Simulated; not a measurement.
# Formation energy of H_i in BP

An H interstitial, placed at a bond centre next to P (H_i) in BP (F4̄3m), in a supercell of 54 atoms. The energies are HSE06 results of an electronic-structure code. Formation energies are given with chemical potentials of the pure elements. Each straight piece belongs to one charge state, whose charge is the slope; dots mark the transition levels.

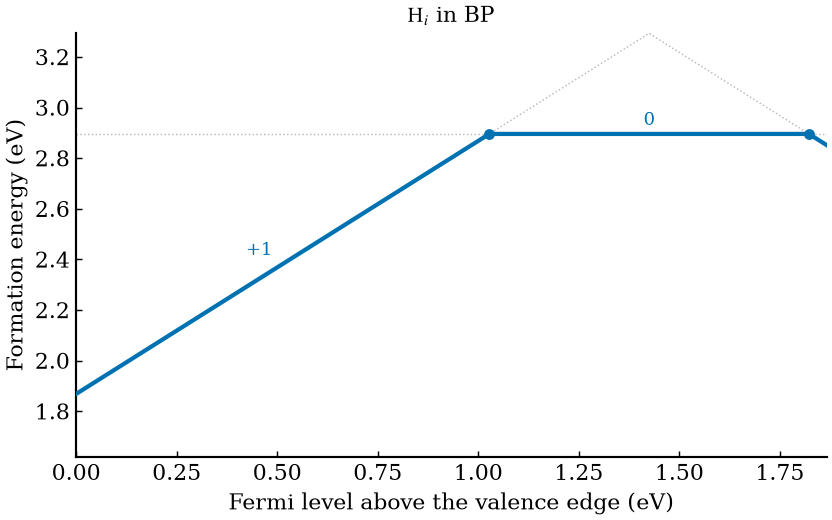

As the Fermi level rises through the gap, the lowest state goes +1 → 0 → −1. The transition levels are ε(+1/0) = 1.03 eV and ε(0/−1) = 1.82 eV above the valence edge. ε(0/−1) lies so close to a band edge that a cell of 54 atoms can't tell it from a shallow level.

```
charge state  formation energy at the valence edge (eV)  at the conduction edge (eV)
          +1                                       1.87                         3.73
           0                                       2.90                         2.90
          −1                                       4.72                         2.85
```

Charge states from +1 to −1 were run. Only this site was run; in some charge states another one may be lower. The corrections for finite cell size reach 0.29 eV. The gap is 1.87 eV in HSE06. H is taken from the pure element. If one of its compounds is more stable under these conditions, the defect costs more, by the same amount in every charge state.

Unless a measurement is named, the values are calculated.

Measured cost of this study's runs, whether or not they are used above, all on 4 threads of Arm Neoverse V1, shared host:

| run | level | formula | atoms | charge | k-mesh | cutoff | wall time |
| --- | --- | --- | --- | --- | --- | --- | --- |
| relaxation of atoms | HSE06 | B27P27H | 55 | -1 | 1×1×1 | 420 eV | 5.1 min |
| relaxation of atoms | HSE06, spin-polarised | B27P27H | 55 | 0 | 1×1×1 | 420 eV | 11 min |
| relaxation of atoms | HSE06 | B27P27H | 55 | +1 | 1×1×1 | 420 eV | 3.1 min |
| relaxation of atoms | HSE06 | BP | 2 | 0 | 3×3×3 | 420 eV | 4 s |
| SCF, from a saved state | HSE06 | B27P27H | 55 | -1 | 2×2×2 | 420 eV | 3.6 min |
| SCF and fields at the nuclei, from a saved state | HSE06, spin-polarised | B27P27H | 55 | 0 | 2×2×2 | 420 eV | 14 min |
| SCF, from a saved state | HSE06 | B27P27H | 55 | +1 | 2×2×2 | 420 eV | 6.3 min |
| SCF and bands | HSE06 | BP | 2 | 0 | 6×6×6 | 420 eV | 3.3 min |
| place-levels (post-processing) | HSE06 | B27P27H | 55 | 0 | – | – | 0.19 s |

Each time is that of one step. Some steps read the files of earlier runs, which need not all be listed here.
